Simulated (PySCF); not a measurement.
# 4-methyl-2-pentanone: electronic excitations at several levels of theory

Aim: compute the electronic excitations of 4-methyl-2-pentanone (`CC(=O)CC(C)C`) at several levels, and see how far they spread and what each costs.

Programs: PySCF 2.14.0, with density-fitted response routines of our own. Each step states its level of theory. These are calculated values for one molecule in the gas phase, unless marked as measured. Atoms are numbered from 0 throughout.

**The experiment to reproduce.**

Muller, Mokrushina, Arlt, J. Chem. Eng. Data 57 (2012) 1231, supporting information reports: dipole moment (phase not stated) 2.8 D.

The results are compared with them further down.

## Step 1: Starting geometry

19 atoms, charge 0, multiplicity 1; geometry from: GFN2-xTB.

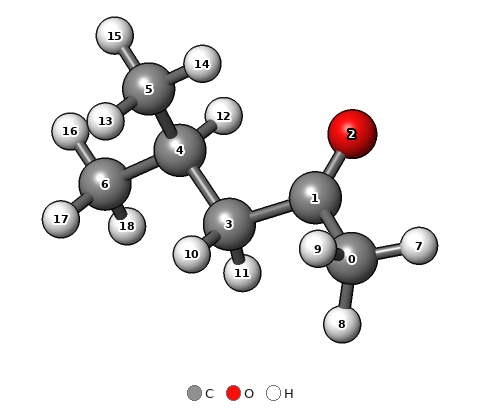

As it starts; carbon grey, oxygen red, hydrogen white, atoms numbered.

## Step 2: Geometry optimisation at PBE0-D3(BJ)/def2-SVP

Job settings and geometry (Å):

```
{"job": {"xc": "PBE0", "basis": "def2-SVP", "d3": "d3bj", "grid": 1, "kind": "geom"}, "charge": 0, "multiplicity": 1}
C      2.259487     1.329857     1.076658
C      1.549374     0.126721     0.503205
O      2.138596    -0.787057    -0.014170
C      0.043015     0.169017     0.650369
C     -0.684064    -0.760442    -0.326022
C     -0.581720    -0.214748    -1.747850
C     -2.145100    -0.927368     0.081507
H      3.320991     1.124393     1.185922
H      1.830893     1.610839     2.035109
H      2.135392     2.165713     0.389723
H     -0.308021     1.196649     0.537108
H     -0.172993    -0.139347     1.678246
H     -0.188613    -1.735795    -0.291715
H     -1.052767     0.764656    -1.816484
H      0.460181    -0.122819    -2.043765
H     -1.077441    -0.882822    -2.447887
H     -2.655892    -1.595415    -0.607639
H     -2.656811     0.033365     0.067733
H     -2.224310    -1.346147     1.082491
```

Log:

```text
step   0  E = -310.51223978  max force = 0.016406
step   1  E = -310.51429099  max force = 0.003167
step   2  E = -310.51434062  max force = 0.000803
step   3  E = -310.51434542  max force = 0.000848
step   4  E = -310.51435668  max force = 0.000764
step   5  E = -310.51436402  max force = 0.000697
step   6  E = -310.51437535  max force = 0.000592
step   7  E = -310.51437759  max force = 0.000308
optimisation converged
```

Wall time 1.7 min (1 thread, shared host).

Along the way:

```tsv
step	energy from step 0 (eV)	largest force component (eV/Å)
0	0.0000	0.8436
1	-0.0558	0.1629
2	-0.0572	0.0413
3	-0.0573	0.0436
4	-0.0576	0.0393
5	-0.0578	0.0358
6	-0.0581	0.0304
7	-0.0582	0.0158
```

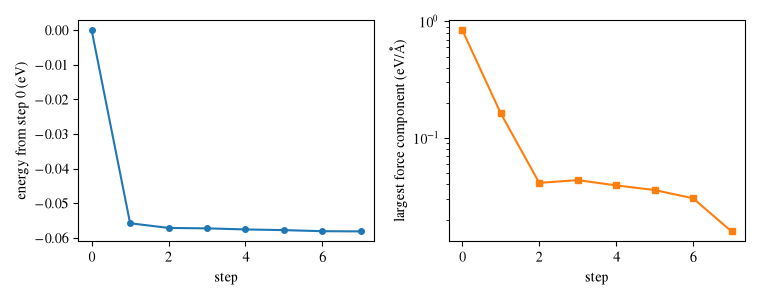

Energy and largest force along the relaxation.

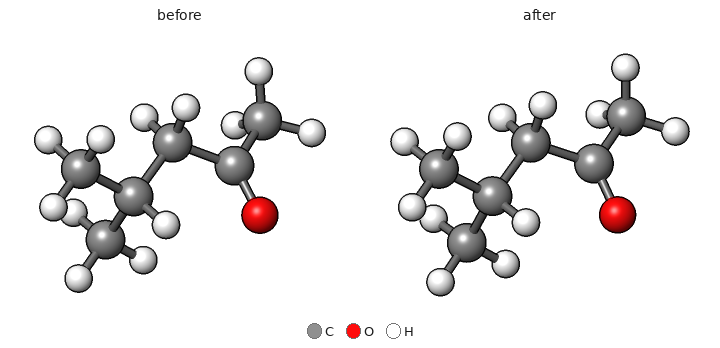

Before and after, at one scale.

Close pairs (by a distance rule), those that changed most:

```tsv
bond	before (Å)	after (Å)	change (Å)
C6–H17	1.089	1.103	+0.015
C5–H13	1.089	1.104	+0.015
C3–H10	1.092	1.106	+0.014
C0–H8	1.087	1.101	+0.014
C5–H15	1.087	1.101	+0.014
C6–H16	1.087	1.101	+0.014
C6–H18	1.088	1.102	+0.014
C0–H9	1.089	1.103	+0.014
```

The next job starts from the end point, and lists it.

```tsv
at the end point	value
point group (found at 0.08 Å tolerance)	C1
rotational constants (GHz, main isotopes)	4.766, 1.500, 1.337
dipole moment (D)	2.55
```

## Step 3: TDDFT and polarisability: HF/def2-SVPD

Job settings and geometry (Å):

```
{"job": {"kind": "uv", "xc": "HF", "basis": "def2-SVPD", "ip": true}, "charge": 0, "multiplicity": 1}
C      2.420254     1.242671     1.364469
C      1.680439     0.124389     0.672286
O      2.266449    -0.755807     0.087970
C      0.168169     0.162464     0.764128
C     -0.555177    -0.778076    -0.192168
C     -0.407586    -0.316760    -1.638095
C     -2.020846    -0.927270     0.196030
H      3.489310     1.003428     1.424741
H      2.012562     1.431890     2.369343
H      2.291835     2.171742     0.784742
H     -0.177646     1.205278     0.638363
H     -0.074353    -0.091616     1.814101
H     -0.061487    -1.761039    -0.102261
H     -0.870279     0.674562    -1.783436
H      0.650603    -0.252630    -1.929523
H     -0.902064    -1.017120    -2.328983
H     -2.537419    -1.634743    -0.470974
H     -2.550158     0.038315     0.127762
H     -2.132847    -1.296774     1.227829
```

Method: TDDFT HF/def2-SVPD, vertical, gas phase, core orbitals frozen in the response.

Log:

```text
final grid: 142920 points
cycle   1  E = -308.6874485969  dE =  1.235e+00  |g| = 7.837e-01  |ddm| = 5.676e+00
cycle   2  E = -308.7829859318  dE = -9.554e-02  |g| = 6.041e-01  |ddm| = 1.831e+00
cycle   3  E = -308.8509897805  dE = -6.800e-02  |g| = 8.550e-02  |ddm| = 1.056e+00
cycle   4  E = -308.8539242058  dE = -2.934e-03  |g| = 1.891e-02  |ddm| = 2.874e-01
cycle   5  E = -308.8541009650  dE = -1.768e-04  |g| = 8.092e-03  |ddm| = 6.299e-02
cycle   6  E = -308.8541452658  dE = -4.430e-05  |g| = 3.557e-03  |ddm| = 3.458e-02
cycle   7  E = -308.8541531080  dE = -7.842e-06  |g| = 1.098e-03  |ddm| = 1.339e-02
cycle   8  E = -308.8541538548  dE = -7.468e-07  |g| = 3.034e-04  |ddm| = 3.650e-03
cycle   9  E = -308.8541539023  dE = -4.751e-08  |g| = 6.098e-05  |ddm| = 1.082e-03
cycle  10  E = -308.8541539047  dE = -2.362e-09  |g| = 1.451e-05  |ddm| = 3.054e-04
cycle  11  E = -308.8541539048  dE = -1.096e-10  |g| = 3.592e-06  |ddm| = 7.666e-05
converged SCF energy = -308.8541539048

Static polarisability (au): isotropic 71.905, principal 63.956 71.971 79.788

Singlet excitations
state   eV       nm        f      main configurations
  1   5.1409    241.2   0.00004   H->L+4 0.32, H->L+5 0.18, H->L+2 0.15
  2   8.9339    138.8   0.04219   H->L 0.68, H->L+3 0.14
  3   9.4385    131.4   0.19533   H-4->L+4 0.20, H-4->L+2 0.12, H-4->L+5 0.11
  4   9.8040    126.5   0.00086   H-7->L+4 0.10
  5  10.0383    123.5   0.01038   H->L+3 0.46, H->L 0.09
  6  10.1279    122.4   0.00544   H->L+2 0.28, H->L+3 0.16
  7  10.3620    119.7   0.01679   H->L+1 0.30, H-1->L 0.21, H-1->L+1 0.14
  8  10.5288    117.8   0.02816   H-1->L 0.17, H->L+1 0.14, H-1->L+1 0.14
  9  10.5973    117.0   0.01636   H->L+2 0.20, H->L+9 0.09
 10  10.6245    116.7   0.08788   H-2->L 0.56, H-2->L+1 0.13

Triplet excitations (Tamm-Dancoff, eV): 4.5791 5.5930 8.7148 8.9088
Vertical ionisation energy (delta-SCF) = 8.2548 eV
```

Run time: 37 s. Hardware: 1 thread, shared host.

Frontier orbitals and where they lie:

```tsv
orbital	eV	atoms
HOMO−3	-13.11	C4 19 %, C5 15 %, C6 14 %
HOMO−2	-12.77	C5 22 %, C4 19 %, C3 12 %
HOMO−1	-12.61	C4 28 %, H12 18 %, C5 12 %
HOMO	-11.18	O2 48 %, C1 14 %, C3 13 %
LUMO	2.50	C0 20 %, C3 10 %, H8 8 %
LUMO+1	3.05	C6 22 %, C0 14 %, H16 9 %
LUMO+2	3.37	C5 16 %, O2 13 %, H11 11 %
```

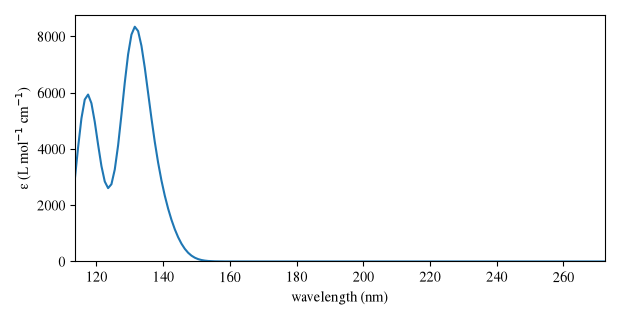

Absorption spectrum: each of the 10 states is a Gaussian band of 0.4 eV half-width at 1/e. Beyond the last state computed it falls off for lack of states.

Further results of this job:

```tsv
property	computed	measured
dipole moment (D)	3.03	2.80
polarisability (Å³)	10.66	–
HOMO–LUMO gap (eV)	13.68	–
−ε(HOMO) (eV)	11.18	–
```

Measured: unstated (gas or solution; conformer average); Muller, Mokrushina, Arlt, J. Chem. Eng. Data 57 (2012) 1231, supporting information.

## Step 4: Ultraviolet spectrum: LDA/def2-SVPD

Settings changed since step 3:

```diff
@@ -1,2 +1,2 @@
-{"job": {"kind": "uv", "xc": "HF", "basis": "def2-SVPD", "ip": true}, "charge": 0, "multiplicity": 1}
+{"job": {"kind": "uv", "xc": "LDA", "basis": "def2-SVPD", "ip": true}, "charge": 0, "multiplicity": 1}
 C      2.420254     1.242671     1.364469
```

With the program's defaults for keys left out, this is: TDDFT LDA/def2-SVPD, vertical, gas phase, core orbitals frozen in the response.

Log:

```text
coarse grid: 15048 points
cycle   1  E = -307.8313435438  dE =  4.237e-01  |g| = 9.592e-01  |ddm| = 7.267e+00
cycle   2  E = -306.7501758470  dE =  1.081e+00  |g| = 2.364e+00  |ddm| = 7.596e+00
cycle   3  E = -307.9924479372  dE = -1.242e+00  |g| = 4.874e-01  |ddm| = 7.056e+00
cycle   4  E = -308.0462689432  dE = -5.382e-02  |g| = 9.959e-02  |ddm| = 7.600e-01
cycle   5  E = -308.0482013477  dE = -1.932e-03  |g| = 3.694e-02  |ddm| = 2.443e-01
cycle   6  E = -308.0485256037  dE = -3.243e-04  |g| = 1.113e-02  |ddm| = 8.799e-02
cycle   7  E = -308.0485552682  dE = -2.966e-05  |g| = 1.666e-03  |ddm| = 1.995e-02
cycle   8  E = -308.0485558120  dE = -5.438e-07  |g| = 6.319e-04  |ddm| = 4.285e-03
final grid: 142920 points
cycle   9  E = -308.1335371870  dE = -8.173e-05  |g| = 4.224e-03  |ddm| = 2.355e-01
cycle  10  E = -308.1335309379  dE =  6.249e-06  |g| = 6.515e-03  |ddm| = 1.832e-02
cycle  11  E = -308.1335417010  dE = -1.076e-05  |g| = 1.004e-03  |ddm| = 1.060e-02
cycle  12  E = -308.1335418439  dE = -1.430e-07  |g| = 5.759e-04  |ddm| = 1.798e-03
cycle  13  E = -308.1335419063  dE = -6.236e-08  |g| = 1.608e-04  |ddm| = 8.674e-04
cycle  14  E = -308.1335419123  dE = -5.952e-09  |g| = 3.180e-05  |ddm| = 3.261e-04
cycle  15  E = -308.1335419125  dE = -2.361e-10  |g| = 7.734e-06  |ddm| = 6.898e-05
converged SCF energy = -308.1335419125

Static polarisability (au): isotropic 81.867, principal 70.777 80.539 94.285

Singlet excitations
state   eV       nm        f      main configurations
  1   4.2253    293.4   0.00004   H->L 1.00
  2   5.5483    223.5   0.02069   H->L+1 1.00
  3   5.9020    210.1   0.00107   H-1->L 1.00
  4   6.2260    199.1   0.00022   H->L+2 0.91, H-2->L 0.09
  5   6.3119    196.4   0.00286   H-2->L 0.81
  6   6.3545    195.1   0.00426   H-3->L 0.93
  7   6.7063    184.9   0.01010   H->L+3 0.99
  8   6.7547    183.6   0.00429   H->L+4 0.99
  9   7.0716    175.3   0.04590   H->L+5 0.98
 10   7.1598    173.2   0.01005   H-5->L 0.57, H-4->L 0.37

Triplet excitations (Tamm-Dancoff, eV): 3.7387 5.4947 5.8541 6.0596
Vertical ionisation energy (delta-SCF) = 9.2070 eV
```

It took 2.9 min on 1 thread, shared host.

In short: HOMO -5.82 eV, LUMO -1.85 eV; lowest singlet 4.23 eV.

## Step 5: TDDFT and polarisability: PBE/def2-SVPD

Settings changed since step 4:

```diff
@@ -1,2 +1,2 @@
-{"job": {"kind": "uv", "xc": "LDA", "basis": "def2-SVPD", "ip": true}, "charge": 0, "multiplicity": 1}
+{"job": {"kind": "uv", "xc": "PBE", "basis": "def2-SVPD", "ip": true}, "charge": 0, "multiplicity": 1}
 C      2.420254     1.242671     1.364469
```

Method: TDDFT PBE/def2-SVPD, vertical, gas phase, core orbitals frozen in the response.

Log:

```text
coarse grid: 15048 points
cycle   1  E = -310.2018524032  dE =  4.258e-01  |g| = 9.382e-01  |ddm| = 7.159e+00
cycle   2  E = -309.1104541786  dE =  1.091e+00  |g| = 2.361e+00  |ddm| = 9.552e+00
cycle   3  E = -310.3565695433  dE = -1.246e+00  |g| = 4.578e-01  |ddm| = 9.102e+00
cycle   4  E = -310.4045911497  dE = -4.802e-02  |g| = 1.081e-01  |ddm| = 7.598e-01
cycle   5  E = -310.4069990887  dE = -2.408e-03  |g| = 3.475e-02  |ddm| = 2.361e-01
cycle   6  E = -310.4072855293  dE = -2.864e-04  |g| = 1.142e-02  |ddm| = 8.365e-02
cycle   7  E = -310.4073166810  dE = -3.115e-05  |g| = 1.726e-03  |ddm| = 2.002e-02
cycle   8  E = -310.4073172694  dE = -5.884e-07  |g| = 6.151e-04  |ddm| = 4.112e-03
final grid: 142920 points
cycle   9  E = -310.4780267126  dE = -3.238e-05  |g| = 1.922e-02  |ddm| = 2.408e-01
cycle  10  E = -310.4776283708  dE =  3.983e-04  |g| = 4.758e-02  |ddm| = 8.079e-02
cycle  11  E = -310.4780950607  dE = -4.667e-04  |g| = 8.399e-03  |ddm| = 5.817e-02
cycle  12  E = -310.4781108306  dE = -1.577e-05  |g| = 6.311e-04  |ddm| = 1.105e-02
cycle  13  E = -310.4781109271  dE = -9.648e-08  |g| = 2.413e-04  |ddm| = 1.915e-03
cycle  14  E = -310.4781109414  dE = -1.431e-08  |g| = 3.828e-05  |ddm| = 4.509e-04
cycle  15  E = -310.4781109417  dE = -3.344e-10  |g| = 1.376e-05  |ddm| = 1.041e-04
converged SCF energy = -310.4781109417

Static polarisability (au): isotropic 80.604, principal 69.630 79.411 92.771

Singlet excitations
state   eV       nm        f      main configurations
  1   4.2613    291.0   0.00005   H->L 1.00
  2   5.5001    225.4   0.02282   H->L+1 1.00
  3   6.1151    202.8   0.00097   H-1->L 0.99
  4   6.1476    201.7   0.00036   H->L+2 0.98
  5   6.4568    192.0   0.00421   H-2->L 0.92
  6   6.4930    191.0   0.00298   H-3->L 0.98
  7   6.6234    187.2   0.01080   H->L+3 0.95
  8   6.6457    186.6   0.00401   H->L+4 0.95
  9   6.9872    177.4   0.04002   H->L+5 0.99
 10   7.3463    168.8   0.01011   H-5->L 0.77, H-4->L 0.16

Triplet excitations (Tamm-Dancoff, eV): 3.6949 5.4370 5.9698 6.0665
Vertical ionisation energy (delta-SCF) = 9.0266 eV
Vertical electron affinity (delta-SCF) = -1.3054 eV
```

Run time: 3.6 min. Hardware: 1 thread, shared host.

In short: HOMO -5.66 eV, LUMO -1.63 eV; lowest singlet 4.26 eV.

(Continued in part 2 of 2.)
